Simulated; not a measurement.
# Angle-resolved view of monolayer BaHI, part 4 of 4

Wanted: the bands by layer, the work function or ionisation potential, and valence spectra of monolayer BaHI. Spin–orbit coupling is left out of the bands unless a step names it.

DFT, LDA, plane-wave PAW, default files, scalar-relativistic.

So far, gap on the k-mesh (eV): step 2 (the crystal that the slab is cut from) 2.17.

**5. Core levels by total-energy differences**

One site of each element is chosen, so the run gives levels and no shifts between sites. Each chosen atom gets a core hole in a self-consistent pass of its own.

Input file input.yaml:

```yaml
crystal:
  lattice:
    - [4.828, 0.0, 0.0]
    - [0.0, 4.828, 0.0]
    - [0.0, 0.0, 20.03488]
  atoms:
    - { symbol: I, position: [0.5, 0.0, 0.6176754511] }
    - { symbol: Ba, position: [0.0, 0.5, 0.5571835787] }
    - { symbol: H, position: [0.5, 0.5, 0.5] }
    - { symbol: H, position: [0.0, 0.0, 0.5] }
    - { symbol: Ba, position: [0.5, 0.0, 0.4428164213] }
    - { symbol: I, position: [0.0, 0.5, 0.3823245489] }
kpoints:
  mp_grid: { grid: [6, 6, 1] }
scf:
  occupations: { method: fermi_dirac, width: 0.02 }
  n_extra_bands: 8
hamiltonian:
  xc: lda
  pseudopotentials: { kind: paw }
output:
  forces: true
  write_potential: true
  volumetric_format: []
  core_levels:
    shells: { I: "3d", Ba: "3d" }
    counted_from: conduction_bottom
    add_spin: always
```

Launch:

```sh
$ dft run input.yaml --threads 2 --pin off --max-ram 4096MiB --backend cpu --events-out ev --progress --plain --runs-dir out
```

Numbers of over 12 decimals in the logs are rounded to 6 here.

Output:

```text
[...]
Crystal: 6 atoms, lattice volume = 467.005 Å³
Basis set: ecut = 420 eV, 9087 PW (Γ)
Bands: 36, of which v1, the nominal top of the filled ones, is band 28 counted from 1 (27 counted from 0)
Symmetry: 16 space group operations
[...]
k-points: 10 of 36
[...]
SCF iter   1: F=—  HF=-26309.220500 eV  |F-HF|=—  |Δ(HF+E_count)|=         —  Δρ=3.82e-3  dr2=6.51e-2  ethr=1.77e-3  ⟨swp⟩=18.2  Hψ=2756  notcnv=0
[...]
SCF iter   6: F=-26309.204169 eV  HF=-26309.204169 eV  |F-HF|=1.65e-7  |Δ(HF+E_count)|=   4.57e-7  Δρ=4.23e-6  dr2=5.48e-8  ethr=1.79e-10  ⟨swp⟩=19.9  Hψ=3711  notcnv=0
SCF 1 converged in 6 iterations: F = -26309.204169 eV  dr2 = 5.48e-8
[...]
── core hole 1/2: 3d of I 0 ──
── 3d of I 0: 621.357 eV over the cell without the hole, in 17 iterations ──
── core hole 2/2: 3d of Ba 1 ──
── 3d of Ba 1: 780.699 eV over the cell without the hole, in 18 iterations ──
SCF converged after 6 iterations
Free energy (F): -26309.204169 eV
[...]
Internal energy: -26309.204169 eV  (E = F + TS)
E sigma→0 (E₀):  -26309.204169 eV
Fermi energy:    0.346477 eV
[...]
--- Forces (eV/Å), atoms counted from 1 ---
  atom   1  I      0.00000000     0.00000000     0.06558774
  atom   2  Ba     0.00000000     0.00000000     0.03737221
  atom   3  H      0.00000000     0.00000000     0.00000000
  atom   4  H      0.00000000     0.00000000    -0.00000000
  atom   5  Ba     0.00000000     0.00000000    -0.03737221
  atom   6  I      0.00000000     0.00000000    -0.06558774
  max |Σ_I F_I| component: 4.10e-28 eV/Å
--- Band table (eV; the first three rows and the last of 10) ---
  k-point 0: bands = [... 24 lower, -2.6579, -2.5070, -2.5070, -1.4640, 1.9149, 2.4891, 2.4891, 2.5065, ... 4 higher]
  k-point 1: bands = [... 24 lower, -2.7295, -2.5789, -2.4316, -1.3035, 2.0717, 2.2214, 2.2987, 2.7260, ... 4 higher]
  k-point 2: bands = [... 24 lower, -2.8469, -2.7404, -2.0555, -1.3045, 2.1854, 2.2764, 2.5297, 3.1602, ... 4 higher]
  k-point 9: bands = [... 24 lower, -2.9035, -2.9035, -1.9335, -1.9335, 2.7834, 2.7834, 3.7448, 3.7448, ... 4 higher]
--- Core levels from the conduction bottom, as differences alone (as output.core_levels.counted_from types it; a hole's nearest image at 4.8 Å) ---
  the holes have spin, as output.core_levels.add_spin types it
  atom         alike  shell      binding/eV   shift/eV difference/eV images/eV   SCF
  I 0              2     3d               –     +0.000       621.357         –    17
  Ba 1             2     3d               –     +0.000       780.699         –    18
  the dataset of I with a 3d hole: scattering error 0.001 eV; free atom: scalar-relativistic, large and small components
  the two lines of I's 3d: 3d3/2 +6.869 eV and 3d5/2 -4.580 eV off its levels, 2 : 3 in strength
  the dataset of Ba with a 3d hole: scattering error 0.002 eV; free atom: scalar-relativistic, large and small components
  the two lines of Ba's 3d: 3d3/2 +9.156 eV and 3d5/2 -6.104 eV off its levels, 2 : 3 in strength
```

It took 70 s on 2 threads of Arm Neoverse V2, shared host; peak memory 0.81 GiB; 2.3 min of CPU time.

Each level is the free energy with the hole less that without it. The electron stays in the lowest empty state, so these are excitation energies, not binding energies. The hole's nearest image is 4.8 Å away.

| atom | region | shell | level (eV) | shift (eV) | j lines (eV) | doubts |
| --- | --- | --- | --- | --- | --- | --- |
| I1 | layer 1 | 3d | 621.36 | - | 628.23 / 616.78 | - |
| Ba2 | layer 2 | 3d | 780.70 | - | 789.86 / 774.60 | - |

Levels of p, d and f shells are means over their two j lines, weighted by degeneracy; the splitting comes from the atom's own solve. 

**6. Density and potential on the grid**

The density, the localisation function and the potential are written on the grid, to look at the bonding.

input.yaml: that of step 5 with these lines changed.

```diff
@@ -22,7 +22,5 @@
   forces: true
+  write_density: true
   write_potential: true
-  volumetric_format: []
-  core_levels:
-    shells: { I: "3d", Ba: "3d" }
-    counted_from: conduction_bottom
-    add_spin: always
+  elf: true
+  volumetric_format: npy
```

Output:

```text
[...]
Crystal: 6 atoms, lattice volume = 467.005 Å³
Basis set: ecut = 420 eV, 9087 PW (Γ)
Bands: 36, of which v1, the nominal top of the filled ones, is band 28 counted from 1 (27 counted from 0)
Symmetry: 16 space group operations
[...]
k-points: 10 of 36
[...]
SCF iter   1: F=—  HF=-26309.220500 eV  |F-HF|=—  |Δ(HF+E_count)|=         —  Δρ=3.82e-3  dr2=6.51e-2  ethr=1.77e-3  ⟨swp⟩=18.2  Hψ=2756  notcnv=0
[...]
SCF iter   6: F=-26309.204169 eV  HF=-26309.204169 eV  |F-HF|=1.65e-7  |Δ(HF+E_count)|=   4.57e-7  Δρ=4.23e-6  dr2=5.48e-8  ethr=1.79e-10  ⟨swp⟩=19.9  Hψ=3711  notcnv=0
SCF 1 converged in 6 iterations: F = -26309.204169 eV  dr2 = 5.48e-8
[...]
SCF converged after 6 iterations
Free energy (F): -26309.204169 eV
[...]
Internal energy: -26309.204169 eV  (E = F + TS)
E sigma→0 (E₀):  -26309.204169 eV
Fermi energy:    0.346477 eV
[...]
--- Forces (eV/Å), atoms counted from 1 ---
  atom   1  I      0.00000000     0.00000000     0.06558774
  atom   2  Ba     0.00000000     0.00000000     0.03737221
  atom   3  H      0.00000000     0.00000000     0.00000000
  atom   4  H      0.00000000     0.00000000    -0.00000000
  atom   5  Ba     0.00000000     0.00000000    -0.03737221
  atom   6  I      0.00000000     0.00000000    -0.06558774
  max |Σ_I F_I| component: 4.10e-28 eV/Å
--- Band table (eV; the first three rows and the last of 10) ---
  k-point 0: bands = [... 24 lower, -2.6579, -2.5070, -2.5070, -1.4640, 1.9149, 2.4891, 2.4891, 2.5065, ... 4 higher]
  k-point 1: bands = [... 24 lower, -2.7295, -2.5789, -2.4316, -1.3035, 2.0717, 2.2214, 2.2987, 2.7260, ... 4 higher]
  k-point 2: bands = [... 24 lower, -2.8469, -2.7404, -2.0555, -1.3045, 2.1854, 2.2764, 2.5297, 3.1602, ... 4 higher]
  k-point 9: bands = [... 24 lower, -2.9035, -2.9035, -1.9335, -1.9335, 2.7834, 2.7834, 3.7448, 3.7448, ... 4 higher]
```

It took 6.6 s on 2 threads; peak memory 0.67 GiB; 13 s of CPU time.

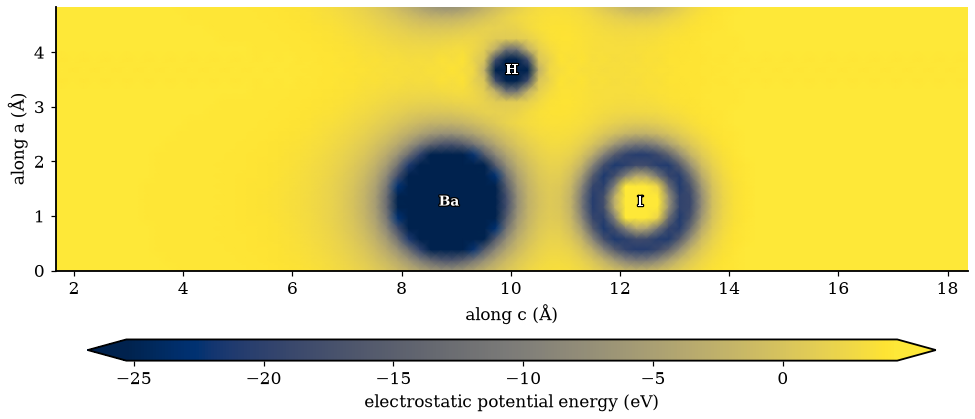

Electrostatic potential energy in the ca plane at fractional y = 0.000, with atoms of I and H and Ba within 0.2 Å of it. With pseudopotentials it is smooth inside the atoms' cores, unlike the true potential. The map starts off the cell's origin, so that atoms lie inside it. The far vacuum is left out of the map.

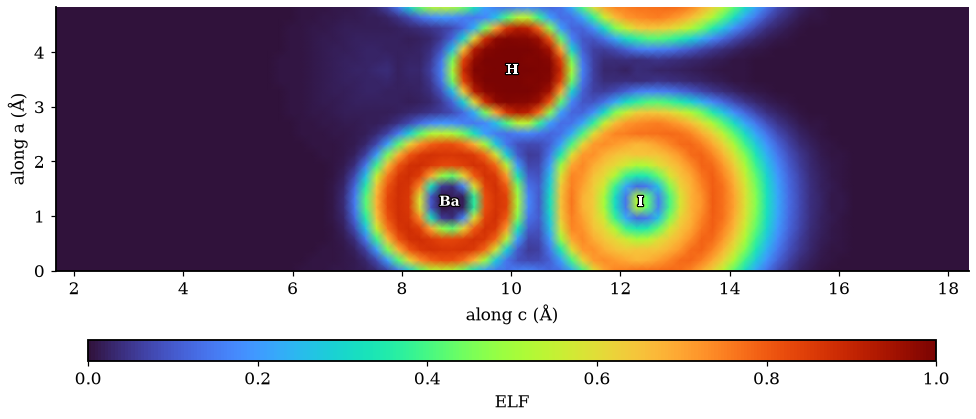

ELF in the ca plane at fractional y = 0.000, with atoms of I and H and Ba within 0.2 Å of it. It is the smooth field of the valence electrons, not physical close to the nuclei. The map starts off the cell's origin, so that atoms lie inside it. The far vacuum is left out of the map.

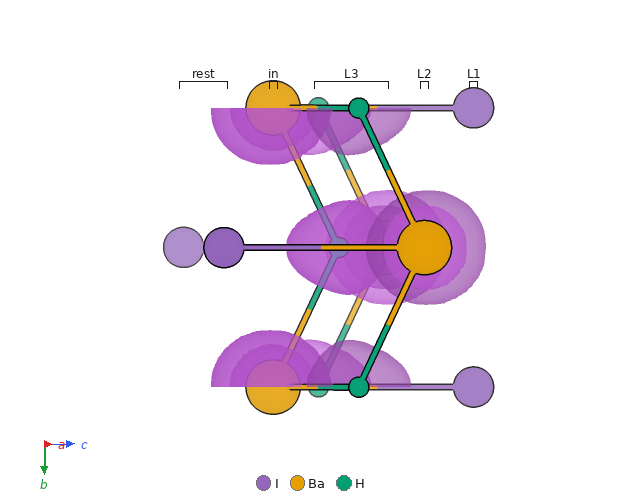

Surface of ELF = 0.85.

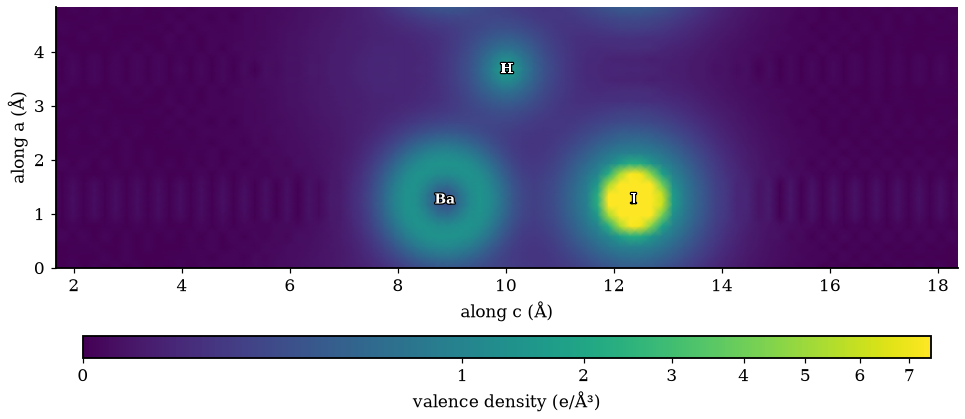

Valence density in the ca plane at fractional y = 0.000, with atoms of I and H and Ba within 0.2 Å of it. It is the smooth field of the valence electrons, not physical close to the nuclei. The map starts off the cell's origin, so that atoms lie inside it. The colour scale is stretched toward low values. The far vacuum is left out of the map.

**7. Constant-energy maps**

Analysers record intensity over the zone at fixed energy, so the same weights are taken on a square grid of wave vectors.

input.yaml, the sections that differ from step 6:

```yaml
output:
  forces: true
  write_potential: true
  volumetric_format: []
  eigenstates:
    kpoints:
      - [0.3799011, 0.3799011, 0.0]
      - [0.4574135, 0.3799011, 0.0]
      - [-0.4650741, 0.3799011, 0.0]
      - [-0.3875618, 0.3799011, 0.0]
      - [-0.3100494, 0.3799011, 0.0]
      - [-0.2325371, 0.3799011, 0.0]
      # [... 37 more points ...]
      - [0.0, -0.0775124, 0.0]
      - [0.0, 0.0, 0.0]
    e_range: [-3.0, 1.5]
    unfold:
      supercell_matrix: [[1, 0, 0], [0, 1, 0], [0, 0, 1]]
      layers:
        axis: 3
        edges: [0.174695, 0.418522, 0.462697, 0.537303, 0.581478, 0.825305]
# crystal, kpoints, scf, hamiltonian: as in step 6
```

Output:

```text
[...]
Crystal: 6 atoms, lattice volume = 467.005 Å³
Basis set: ecut = 420 eV, 9087 PW (Γ)
Bands: 36, of which v1, the nominal top of the filled ones, is band 28 counted from 1 (27 counted from 0)
Symmetry: 16 space group operations
[...]
k-points: 10 of 36
[...]
SCF iter   1: F=—  HF=-26309.220500 eV  |F-HF|=—  |Δ(HF+E_count)|=         —  Δρ=3.82e-3  dr2=6.51e-2  ethr=1.77e-3  ⟨swp⟩=18.2  Hψ=2756  notcnv=0
[...]
SCF iter   6: F=-26309.204169 eV  HF=-26309.204169 eV  |F-HF|=1.65e-7  |Δ(HF+E_count)|=   4.57e-7  Δρ=4.23e-6  dr2=5.48e-8  ethr=1.79e-10  ⟨swp⟩=19.9  Hψ=3711  notcnv=0
SCF 1 converged in 6 iterations: F = -26309.204169 eV  dr2 = 5.48e-8
[...]
SCF converged after 6 iterations
Free energy (F): -26309.204169 eV
[...]
Internal energy: -26309.204169 eV  (E = F + TS)
E sigma→0 (E₀):  -26309.204169 eV
Fermi energy:    0.346477 eV
[...]
--- Forces (eV/Å), atoms counted from 1 ---
  atom   1  I      0.00000000     0.00000000     0.06558774
  atom   2  Ba     0.00000000     0.00000000     0.03737221
  atom   3  H      0.00000000     0.00000000     0.00000000
  atom   4  H      0.00000000     0.00000000    -0.00000000
  atom   5  Ba     0.00000000     0.00000000    -0.03737221
  atom   6  I      0.00000000     0.00000000    -0.06558774
  max |Σ_I F_I| component: 4.10e-28 eV/Å
--- Band table (eV; the first three rows and the last of 10) ---
  k-point 0: bands = [... 24 lower, -2.6579, -2.5070, -2.5070, -1.4640, 1.9149, 2.4891, 2.4891, 2.5065, ... 4 higher]
  k-point 1: bands = [... 24 lower, -2.7295, -2.5789, -2.4316, -1.3035, 2.0717, 2.2214, 2.2987, 2.7260, ... 4 higher]
  k-point 2: bands = [... 24 lower, -2.8469, -2.7404, -2.0555, -1.3045, 2.1854, 2.2764, 2.5297, 3.1602, ... 4 higher]
  k-point 9: bands = [... 24 lower, -2.9035, -2.9035, -1.9335, -1.9335, 2.7834, 2.7834, 3.7448, 3.7448, ... 4 higher]
```

Elapsed: 25 s, on 2 threads; peak memory 0.78 GiB; 49 s of CPU time.

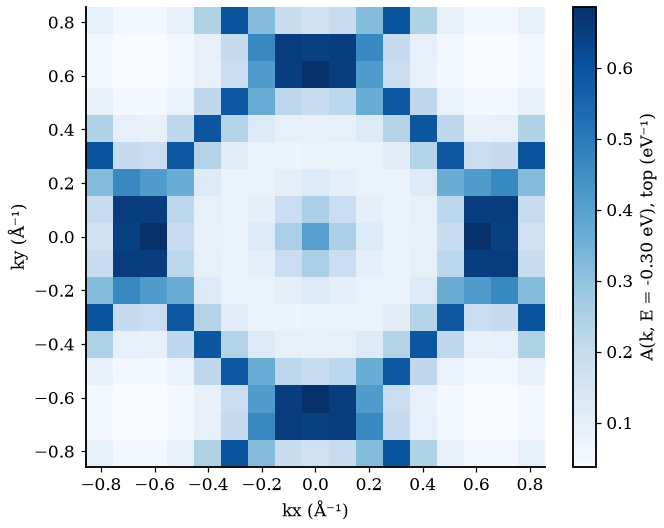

A(k, E = -0.30 eV), top over kx and ky. Zero: valence-band maximum; centre [0, 0, 0]; axes [1, 0, 0], [0, 1, 0].

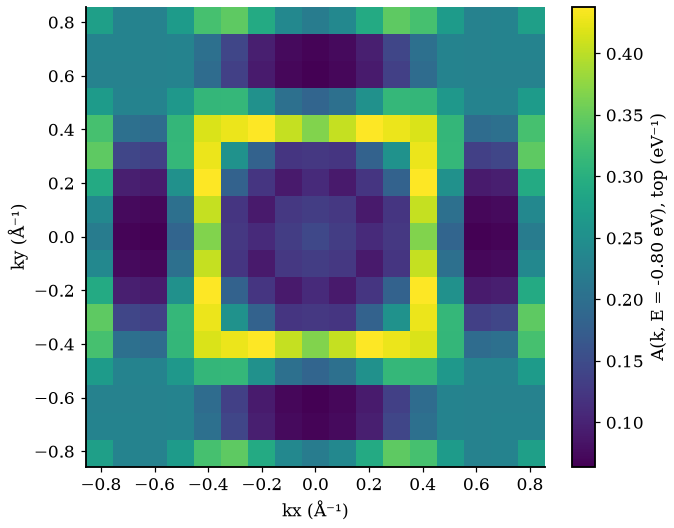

A(k, E = -0.80 eV), top over kx and ky. Zero: valence-band maximum; centre [0, 0, 0]; axes [1, 0, 0], [0, 1, 0].

Levels are drawn here with a half width of 0.1 eV, so heights of A(k,E) don't compare between steps with other widths.

In the map at -0.30 eV the intensity peaks 0.61 Å⁻¹ from the map's centre (the map runs past the first zone), and 39 % of the points pass 30 % of that peak; the grid step of 0.10 Å⁻¹ is coarse against sharp contours.

**8. Another try**

In this try the input is made faulty on purpose, to show what that does.

This step: DFT, LDA, plane-wave PAW, default files, scalar-relativistic; changed: scf.max_iter = "many".

input.yaml, the sections that differ from step 7:

```yaml
scf:
  occupations: { method: fermi_dirac, width: 0.02 }
  n_extra_bands: 8
  max_iter: many
output:
  forces: true
  write_potential: true
  volumetric_format: []
  dos:
    projected: true
    de: 0.05
    e_range: [-30, 12]
    method: { smearing: { sigma: 0.12, scheme: gaussian } }
# crystal, kpoints, hamiltonian: as in step 7
```

Output:

```text
Error: YAML parse error: error: line 18 column 13: invalid u64
  --> <input>:18:13
   |
16 |   occupations: { method: fermi_dirac, width: 0.02 }
17 |   n_extra_bands: 8
18 |   max_iter: many
   |             ^ invalid u64
19 | hamiltonian:
20 |   xc: lda
   |
```

It took 0.02 s on 2 threads; peak memory 0.022 GiB.

The run ended with an error.

The program's message: “Error: YAML parse error: error: line 18 column 13: invalid u64”

The change that led to it: scf.max_iter = "many".

**9. Results**

```json
{"ionisation potential": "5.57 eV", "electron affinity (Kohn–Sham)": "2.40 eV"}
```

**Reading.** The valence top of monolayer BaHI lies 5.57 eV below the vacuum and the lowest empty level 2.40 eV. The gap on the path is indirect, from a point between M and Γ to Γ. The scalar-relativistic gap is 1.00 eV wider than in the crystal as given, the usual direction, since the bands that disperse along the stacking narrow in few sheets; relaxation of the sheet may add to it. At 21.2 eV the valence spectrum has its highest listed peaks within 9.55 eV at 1.7 eV (I 5p) and 2.2 eV (I 5p). At 1486.7 eV the valence spectrum has its highest listed peaks within 13 eV at 1.7 eV (I 5p), 11.1 eV (Ba 5p), 11.6 eV (Ba 5p) and 12.3 eV (Ba 5p). The shell named is the one with most of the intensity, cross sections included, not always the one with most states there. The in-plane lattice is the parent's, not this functional's own, and band edges are sensitive to such strain. Spin–orbit coupling is left out, which matters for the heavy atoms here. The affinity uses the Kohn–Sham gap, which is too small, so the true affinity is lower and the true ionisation potential usually higher.

[Logs are printed without paths, hosts, clocks, repeated set-up lines and the standing remarks that a program may print on its own settings, such as how far it seeks lower states.]

[Hosts, paths, dates, database ids (printed as entryN), source tags and the programs' standing remarks are cut or masked in the printed files.]

[Maps of the electrostatic potential energy from the program leave out the sawtooth potential of an applied field or a dipole correction, so their vacuum need not be flat; work functions include it.]
